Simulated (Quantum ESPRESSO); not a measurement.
# Which axis? Three views of PtS

PtS, tetragonal, space group P4₂/mmc (No. 131); a = 3.474 Å and c = 6.065 Å. Cell and atoms were relaxed with PBEsol in Quantum ESPRESSO.

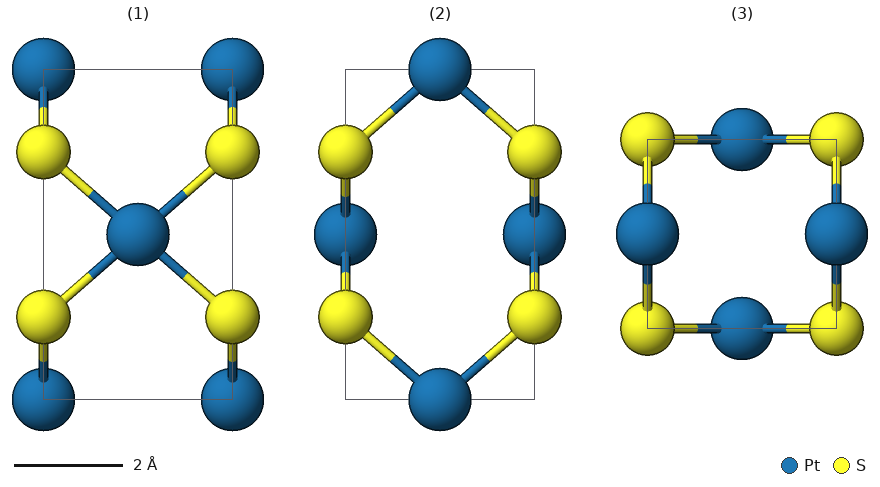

**Which panel looks down c?** Panel (3). Down c the outline of a tetragonal cell is a square, 3.47 Å on a side. The other two show rectangles of 3.47 by 6.07 Å.

Atoms that lie behind one another merge in such a view: the 14 balls drawn show at 8 places down a, 9 places down b and 8 places down c.

The run (Quantum ESPRESSO's pw.x, cell relaxation, PBEsol, PtS, 4 atoms, k-mesh 8×8×6, cutoff 1142.9 eV) took 7.1 min on 4 MPI ranks of Intel Xeon at 2.70GHz, shared host.

[This study's Quantum ESPRESSO runs used version 7.5.]
